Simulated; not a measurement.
# Electronic density of states of 1T-HfS₂ monolayer stretched by 4 %

1T-HfS₂ monolayer stretched by 4 %, with a = 3.785 Å in the plane. Computed with PBEsol (a plane-wave cutoff of 420 eV and 12 × 12 × 1 k-points). The curves are smoothed (Gaussian, σ = 0.12 eV). Zero is the top of the valence band.

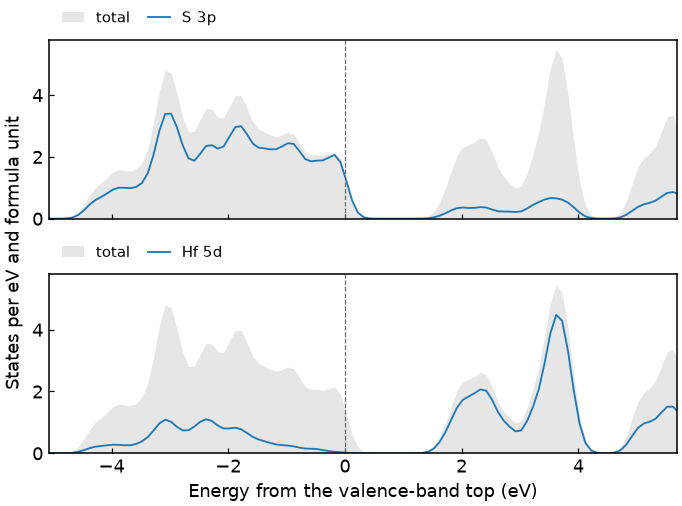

The uppermost 1 eV of the filled states is nearly all S 3p (92 %). Above the gap of 1.7 eV, the first 1.5 eV of empty states are mainly Hf 5d (76 %) with S 3p (16 %). The tallest filled peak in the plot stands near −3.1 eV and is mainly S 3p (71 %) with Hf 5d (22 %). The upper valence band spans 4.5 eV and holds 12 electrons per formula unit.

PBEsol as a rule gives too small a gap. Spin–orbit coupling is left out; with Hf it would split and shift some states.

Measured cost: 23 s on 4 threads of Intel Xeon at 2.50GHz (Skylake/Cascade Lake), shared host (SCF, states at listed k-points and DOS, PBEsol, HfS2, 3 atoms, k-mesh 12×12×1, cutoff 420 eV).
